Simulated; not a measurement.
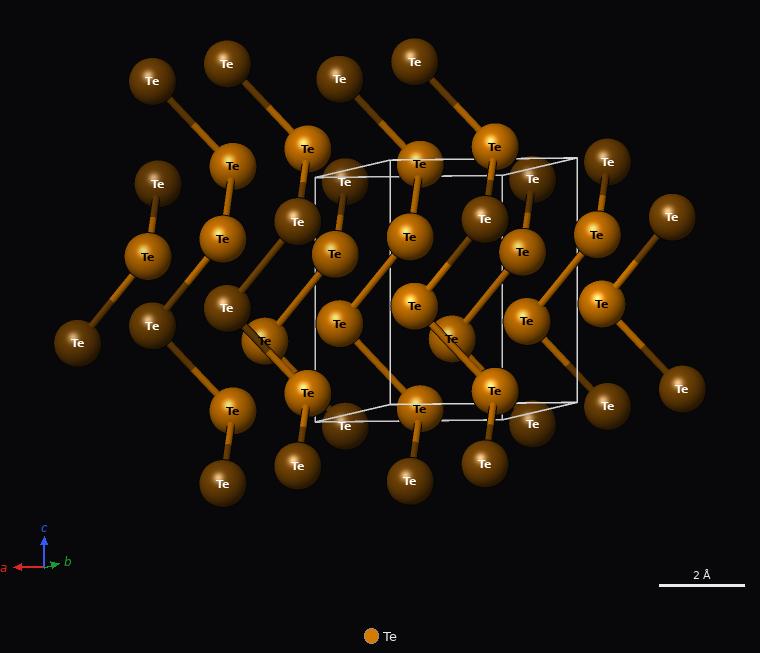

*The structure as given in the input (ball-and-stick view of the cell of the calculation, repeated 2 × 2 × 1, seen at an oblique angle; neighbours outside the cell are drawn fainter).*

Near neighbours in the crystal (not all of them lie inside the picture): Te has 2 Te at 2.85 Å.

Run report: Te, single-point calculation

Te (P3₁21, 3 atoms in the cell), computed with DFT, PBE, plane waves, PAW, no spin polarisation.

The structure derives from a Materials Project entry. The geometry comes from this level: r2scan-rvv10 (a point of a series of strains). It belongs to a series of runs on one base structure; here: uniaxial_z strain -2.0%. Figures and captions count atoms from 1; the log counts them from 0 in places.

Output:
```
scf.n_extra_bands = 4 over 24 filled bands (N_el = 48.0): the run solves 28 bands
Engine: dft, x86_64-unknown-linux-gnu
Pseudopotentials: kind: paw
Pseudopotential: Te, paw, valence charge 16, recommended cutoff 420 eV (normal), Te.paw
Functional definition: PBE
  parameter kappa = 0.804
  parameter beta = 0.06672455060314922
  exchange = pbe_x(kappa = kappa, mu = beta*pi^2/3)
  correlation = pbe_c(beta = beta)
Crystal: 3 atoms, lattice volume = 100.904 Å³
Basis set: ecut = 420 eV, 1969 PW (Γ), exchange–correlation on 60×60×80 points (8 copies of the dense FFT grid, shifted against one another)
Bands: 28, of which v1, the nominal top of the filled ones, is band 24 counted from 1 (23 counted from 0)
Symmetry: 6 space group operations
Space group: P3121 (ITA 152), of the structure as read, at distance tolerance 4.7e-5 Å
k-points: 24 of 144 (time reversal used)
Non-local potential: Te, projectors of the file, l = 0: 2, l = 1: 2, l = 2: 2, l = 3: 2
PAW form: soft (Blöchl's): semilocal exchange-correlation on the pseudo side does not see the compensation charge
PAW one-centre angular grid: Te, 590 points (default); XC on 64 Gauss nodes
Initial density: superposition of atomic densities (neutral atoms: chi_scale 0, normalization atom), corrected by the library's trained network
Initial wavefunctions: pseudopotential atomic-orbital guess
Functional: x = pbe(κ = 0.804, μ = 0.2195149727645171), c = pbe(β = 0.06672455060314922)
SCF iter   1: F=—  HF=-20939.838543 eV  |F-HF|=—  |Δ(HF+E_count)|=         —  Δρ=1.31e-3  dr2=1.13e-3  ethr=1.77e-3  ⟨swp⟩=7.7  Hψ=3090  notcnv=0
preconditioner: auto → Resta (q_TF=auto, 2.411 Å⁻¹)  ε∞=4.8  [insulator: Δε(μ)=0.296 eV  Ē_g=8.047 eV  σ=0.020 eV  W_gap=1.00  n_scr=22 (ndim 8)  ℏωp=15.7 eV  f_vac=0.027  D(μ)=0.00/eV (n_scr^D=0)  ε∞_Penn≈4.8]
SCF iter   2: F=—  HF=-20939.837058 eV  |F-HF|=—  |Δ(HF+E_count)|=   1.48e-3  Δρ=7.56e-4  dr2=3.32e-4  ethr=2.36e-6  ⟨swp⟩=2.8  Hψ=1596  notcnv=0
SCF iter   3: F=—  HF=-20939.837400 eV  |F-HF|=—  |Δ(HF+E_count)|=   3.42e-4  Δρ=3.82e-4  dr2=9.56e-5  ethr=6.93e-7  ⟨swp⟩=2.9  Hψ=1241  notcnv=0
SCF iter   4: F=—  HF=-20939.837564 eV  |F-HF|=—  |Δ(HF+E_count)|=   1.63e-4  Δρ=5.80e-5  dr2=2.77e-6  ethr=1.99e-7  ⟨swp⟩=2.0  Hψ=904  notcnv=0
SCF iter   5: F=—  HF=-20939.837566 eV  |F-HF|=—  |Δ(HF+E_count)|=   2.57e-6  Δρ=2.03e-5  dr2=2.95e-7  ethr=5.78e-9  ⟨swp⟩=2.0  Hψ=1243  notcnv=0
SCF iter   6: F=-20939.837566 eV  HF=-20939.837566 eV  |F-HF|=9.93e-9  |Δ(HF+E_count)|=   1.42e-7  Δρ=4.72e-6  dr2=2.51e-8  ethr=2.08e-10  ⟨swp⟩=10.5  Hψ=5067  notcnv=0
SCF 1 converged in 6 iterations: F = -20939.837566 eV  dr2 = 2.51e-8
  greatest PAW one-centre occupation: 0.998 electrons in one spin orbital (limit 2), on the Te atom at site 2 (counted from 0), in its partial waves of l = 2
```

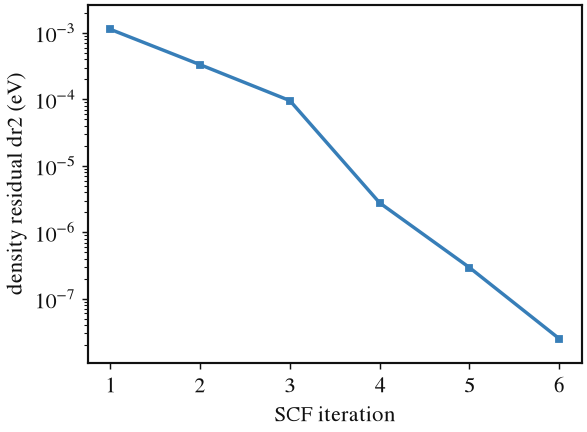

*Convergence of the self-consistent field: density residual dr2 against the SCF iteration.*

The residual falls at every step.

```
NSCF: frozen V_eff on 7 k-points
SCF converged after 6 iterations
Free energy (F): -20939.837566 eV
Harris-Foulkes:  -20939.837566 eV  (|F-HF|=9.93e-9)
Internal energy: -20939.837558 eV  (E = F + TS)
E sigma→0 (E₀):  -20939.837562 eV
Entropy (-TS):   -0.000008 eV (-0.003 meV/atom)
Fermi energy:    9.087304 eV
--- Per-component energies (eV) ---
  E_band       = -792.387842
  E_kinetic    = 540.849341
  E_local      = -3810.545223  (includes V_loc(G=0)·N_el)
  E_nonlocal   = -931.208735
  E_hartree    = 2429.257052
  E_xc         = -372.589026
  E_vxc        = -311.871868  (∫ρ·V_xc dr)
  E_paw        = -13985.923550  (= ΣΔE_a)
  E_vpaw       = -1138.124610  (= ΣTr[D̂ρ^β])
  E_aug_tail   = -0.000514  (compensation charges beyond the density's cutoff)
  E_ewald      = -4809.676902
  E_smearing   = -0.000008  (= −TS)
  E_closure    = 0.000000  (closes the sum)
  Σ components = -20939.837566   (vs F -20939.837566, Δ=0.00e0)
--- Forces (eV/Å), atoms counted from 1 ---
  atom   1  Te     0.21843819     0.00000000     0.00000000
  atom   2  Te    -0.10921909     0.18917302    -0.00000000
  atom   3  Te    -0.10921909    -0.18917302     0.00000000
  max |Σ_I F_I| component: 2.78e-17 eV/Å
--- Stress (GPa, compression-positive) ---
        1.888420      -0.000000       0.000000
       -0.000000       1.888420      -0.000000
        0.000000      -0.000000       3.016359
  P = ⅓ Tr σ = 2.2644 GPa (22.644 kbar)
--- Band table (eV; the first three rows and the last of 24) ---
  k-point 0: bands = ["-28.5075", "-28.5075", "-28.4564", "-28.4537", "-28.4537", "-28.3795", "-28.3106", "-28.3083", "-28.3083", "-28.2782", "-28.2758", "-28.2758", "-28.2526", "-28.2265", "-28.2265", "-4.7944", "-1.3950", "-1.3950", "5.7187", "6.0869", "6.0869", "7.1604", "7.1604", "8.0071", "9.9654", "9.9654", "10.4520", "13.9154"]
  k-point 1: bands = ["-28.5250", "-28.4839", "-28.4602", "-28.4583", "-28.4420", "-28.3927", "-28.3111", "-28.3109", "-28.3044", "-28.2776", "-28.2773", "-28.2754", "-28.2461", "-28.2279", "-28.2279", "-4.5615", "-2.7836", "0.0207", "5.4445", "5.8521", "6.3017", "7.3580", "7.3663", "7.9787", "9.5728", "9.6462", "9.9209", "13.3424"]
  k-point 2: bands = ["-28.5313", "-28.4659", "-28.4659", "-28.4625", "-28.4201", "-28.4201", "-28.3116", "-28.3116", "-28.3024", "-28.2784", "-28.2764", "-28.2764", "-28.2349", "-28.2349", "-28.2289", "-3.8757", "-3.8757", "0.7431", "4.9873", "6.1374", "6.1374", "7.5383", "7.7951", "7.7951", "9.3372", "9.3372", "9.3757", "12.9885"]
  k-point 23: bands = ["-28.5302", "-28.4637", "-28.4637", "-28.4595", "-28.4182", "-28.4182", "-28.3130", "-28.3130", "-28.3002", "-28.2831", "-28.2740", "-28.2740", "-28.2479", "-28.2479", "-28.2117", "-2.9504", "-2.9504", "-1.2018", "3.6665", "3.8199", "3.8199", "7.9926", "8.9334", "8.9334", "9.2274", "10.3017", "10.3017", "14.7759"]
```

File bands.tsv:
```
# k_distance	band_0	band_1	band_2	band_3	band_4	band_5	band_6	band_7	band_8	band_9	band_10	band_11	band_12	band_13	band_14	band_15	band_16	band_17	band_18	band_19	band_20	band_21	band_22	band_23	band_24	band_25	band_26	band_27
# fermi_ev = 9.087304
# lock_threshold_ev = 1e-6
# [0, 0, 0] at k_distance = 0.000000
# [0.5, 0, 0] at k_distance = 0.811315
# [0.3333333333, 0.3333333333, 0] at k_distance = 1.279728
# [0, 0, 0.5] at k_distance = 2.360571
# [0.5, 0, 0.5] at k_distance = 3.171886
# [0.3333333333, 0.3333333333, 0.5] at k_distance = 3.640299
# [0.333333, 0.333333, 0.472656] at k_distance = 3.669778
# levels_relative_to = fermi_ev
# free_energy_ev = -20939.837566
# largest_residual_norms_ev = 4.755e-4 4.765e-4 4.682e-4 4.256e-4 4.702e-4 5.029e-4 4.680e-4 3.926e-4 5.216e-4 4.210e-4 4.963e-4 4.057e-4 6.148e-4 4.124e-4 4.802e-4 1.455e-3 1.626e-3 1.189e-3 1.651e-3 1.360e-3 1.488e-3 2.022e-3 1.364e-3 1.701e-3 1.386e-3 1.681e-3 7.415e-4 1.492e-3
0.000000	-37.594818	-37.594818	-37.543699	-37.541034	-37.541034	-37.466791	-37.397881	-37.395641	-37.395641	-37.365492	-37.363113	-37.363113	-37.339856	-37.313769	-37.313769	-13.881728	-10.482287	-10.482287	-3.368643	-3.000424	-3.000424	-1.926937	-1.926937	-1.080168	0.878133	0.878133	1.364712	4.828095
0.811315	-37.592471	-37.589754	-37.543905	-37.540214	-37.538947	-37.468219	-37.401352	-37.394088	-37.392854	-37.367170	-37.364939	-37.360612	-37.355082	-37.314575	-37.303971	-12.834241	-11.275006	-10.271264	-5.049748	-4.638052	-3.856318	-3.685604	-1.235417	-1.006143	0.710814	0.750341	2.741418	3.667534
1.279728	-37.590744	-37.590744	-37.543736	-37.539550	-37.539550	-37.467985	-37.401812	-37.393208	-37.393208	-37.366367	-37.366367	-37.360071	-37.356813	-37.308848	-37.308848	-12.653051	-10.891845	-10.891845	-4.703789	-4.703789	-3.265109	-3.265109	-3.135159	-2.876343	2.737483	2.737483	3.031929	4.576390
2.360571	-37.618577	-37.553159	-37.553159	-37.549787	-37.507366	-37.507366	-37.398935	-37.398935	-37.389736	-37.365687	-37.363670	-37.363670	-37.322176	-37.322176	-37.316157	-12.963012	-12.963012	-8.344176	-4.100025	-2.949908	-2.949908	-1.548972	-1.292181	-1.292181	0.249884	0.249884	0.288356	3.901156
3.171886	-37.617814	-37.551793	-37.550804	-37.546792	-37.506698	-37.504677	-37.401080	-37.399218	-37.387845	-37.369993	-37.362617	-37.360437	-37.334938	-37.332757	-37.300668	-12.341210	-11.964239	-10.186318	-5.930768	-3.908878	-3.878538	-2.678566	-2.315432	-0.290164	0.697206	1.868271	2.398605	4.434364
3.640299	-37.617465	-37.550970	-37.550970	-37.546776	-37.505517	-37.505517	-37.400299	-37.400299	-37.387547	-37.370451	-37.361327	-37.361327	-37.335180	-37.335180	-37.299007	-12.037675	-12.037675	-10.289097	-5.420793	-5.267414	-5.267414	-1.094712	-0.153866	-0.153866	0.140066	1.214359	1.214359	5.688551
3.669778	-37.617377	-37.552078	-37.549982	-37.546755	-37.508450	-37.502541	-37.400501	-37.400076	-37.387569	-37.370435	-37.361498	-37.361169	-37.336873	-37.333491	-37.299037	-12.096878	-11.976755	-10.291400	-5.415064	-5.316932	-5.208803	-1.141751	-0.240954	-0.123690	0.187700	1.198978	1.280566	5.676995
```

File v_z.tsv:
```
# z_ang	v_es[eV]	v_tot[eV]
# format = dft-planar-average/11
# xc	pbe
# density_cutoff_ev	1680
# datasets	Te=:simpson_from_first_knot:soft
# lattice	4.471257728	0.000000000	0.000000000
# lattice	-2.235628864	3.872222779	0.000000000
# lattice	0.000000000	0.000000000	5.827987447
# sites	3
# site	52	1.200753270	0.000000000	1.942662482
# site	52	-0.600376635	1.039882836	3.885324964
# site	52	1.635252229	2.832339943	0.000000000
0.000000	1.021228e1	6.182821e-1
0.145700	9.841699e0	2.782246e-1
0.291399	8.930180e0	-5.317383e-1
0.437099	7.946243e0	-1.343484e0
0.582799	7.315271e0	-1.762439e0
0.728498	7.236368e0	-1.663658e0
0.874198	7.496066e0	-1.313664e0
1.019898	7.561201e0	-1.236794e0
1.165597	7.310566e0	-1.549330e0
1.311297	7.227393e0	-1.783146e0
1.456997	7.681127e0	-1.539488e0
1.602697	8.585687e0	-8.259245e-1
1.748396	9.577529e0	3.946844e-2
1.894096	1.016935e1	5.785791e-1
2.039796	1.004321e1	4.623883e-1
2.185495	9.267334e0	-2.368614e-1
2.331195	8.252306e0	-1.101594e0
2.476895	7.468036e0	-1.680864e0
2.622594	7.203638e0	-1.746931e0
2.768294	7.405118e0	-1.424939e0
2.913994	7.584805e0	-1.209361e0
3.059693	7.405118e0	-1.424939e0
3.205393	7.203638e0	-1.746931e0
3.351093	7.468036e0	-1.680864e0
3.496792	8.252306e0	-1.101594e0
3.642492	9.267334e0	-2.368614e-1
3.788192	1.004321e1	4.623883e-1
3.933892	1.016935e1	5.785791e-1
4.079591	9.577529e0	3.946844e-2
4.225291	8.585687e0	-8.259245e-1
4.370991	7.681127e0	-1.539488e0
4.516690	7.227393e0	-1.783146e0
4.662390	7.310566e0	-1.549330e0
4.808090	7.561201e0	-1.236794e0
4.953789	7.496066e0	-1.313664e0
5.099489	7.236368e0	-1.663658e0
5.245189	7.315271e0	-1.762439e0
5.390888	7.946243e0	-1.343484e0
5.536588	8.930180e0	-5.317383e-1
5.682288	9.841699e0	2.782246e-1
```

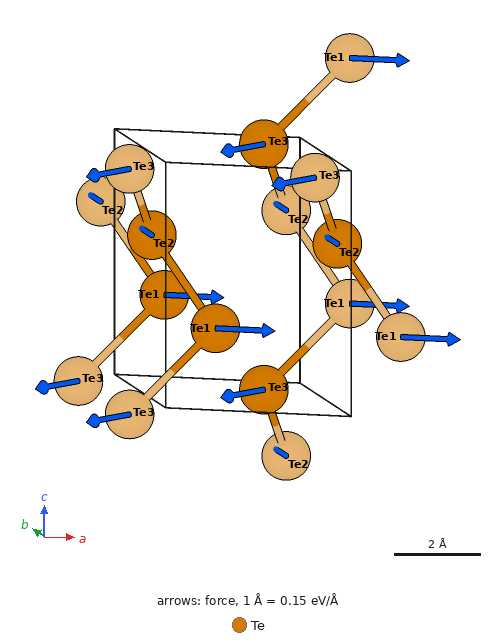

*Forces on the atoms as blue arrows (ball-and-stick view of the cell of the calculation, seen slightly off an axis; neighbours outside the cell are drawn fainter; atoms are numbered from 1 in the order of the input).*

The largest act on all 3 Te atoms (0.22 eV/Å). The geometry is not a stationary point of this energy.

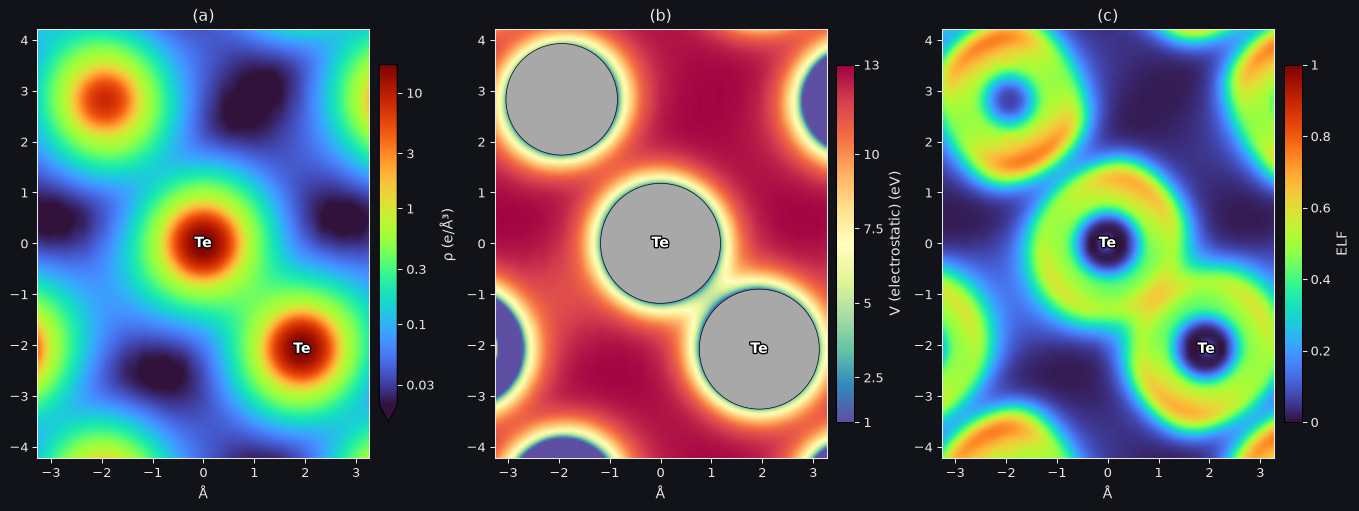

*(a) valence pseudo-density; (b) electrostatic potential energy of an electron; (c) electron localisation function on the (110) plane of the conventional cell. Grey discs, where drawn, cover atomic cores.*

The section cuts through Te sites. Te–Te (2.85 Å): ρ at the midpoint is about 0.4 e/Å³; the ELF peaks at about 0.65 between the atoms. Away from the nuclei the density in this plane falls to 0.02 e/Å³ at its lowest. Outside the cores the potential energy rises away from the atoms and is highest about 2.6 Å from the nearest atoms; outside the discs it spans about 11 eV, and its zero is arbitrary. In a PAW calculation such maps are meaningful between the atoms, not at the nuclei.

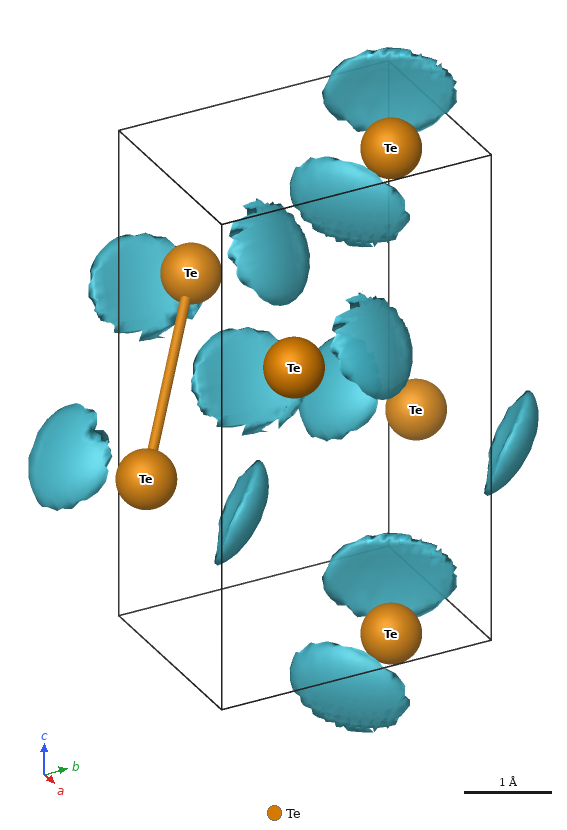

*Isosurface of the electron localisation function at 0.7 (cyan), seen slightly off an axis. Only the valence region is drawn (cores and ρ < 0.01 e/Å³ removed). Sticks mark near contacts. The outline is the cell set on symmetry axes.*

Profiles from the grid: Te–Te (2.85 Å): the ELF peaks at about 0.65 between the atoms.

This output came from the following input.

Input:
```yaml
crystal:
  lattice:
    - [4.4712577277, 0.0, 0.0]
    - [-2.2356288639, 3.872222779, 0.0]
    - [0.0, 0.0, 5.8279874467]
  atoms:
    - { symbol: Te, position: [0.2685493307, 0.0, 0.3333333333] }
    - { symbol: Te, position: [0.0, 0.2685493307, 0.6666666667] }
    - { symbol: Te, position: [0.7314506693, 0.7314506693, 0.0] }
kpoints:
  mp_grid: { grid: [6, 6, 4] }
  band_path:
    path:
      - [0.0, 0.0, 0.0]
      - [0.5, 0.0, 0.0]
      - [0.3333333333, 0.3333333333, 0.0]
      - [0.0, 0.0, 0.5]
      - [0.5, 0.0, 0.5]
      - [0.3333333333, 0.3333333333, 0.5]
      - [0.333333, 0.333333, 0.472656]
    npoints: 1
hamiltonian:
  xc: pbe
scf:
  occupations: { method: fermi_dirac, width: 0.02 }
  n_extra_bands: 4
output:
  forces: true
  stress: true
  eigenvalues: true
  write_density: true
  write_potential: true
  elf: true
  volumetric_format: npy
```

Command:
```bash
dft run input.yaml --threads 4 --pin off --max-ram 5529MiB --backend cpu --events-out ev --progress --plain --runs-dir out
```

Key numbers:

| quantity | value |
| --- | --- |
| outcome | converged |
| space group (tolerance 0.01 Å) | P3₁21 (152) |
| electrons treated | 48 |
| free energy | −20939.8376 eV |
| Fermi energy | 9.087 eV |
| band gap | 0.26 eV |
| pressure | 2.26 GPa |
| largest force (length of the vector) | 0.218 eV/Å |
| hardware | 4 threads of AMD EPYC (Zen 3), 192 GiB of memory available, shared host |
| wall time | 1.7 s (CPU time 5.8 s) |
| peak memory | 0.43 GiB |
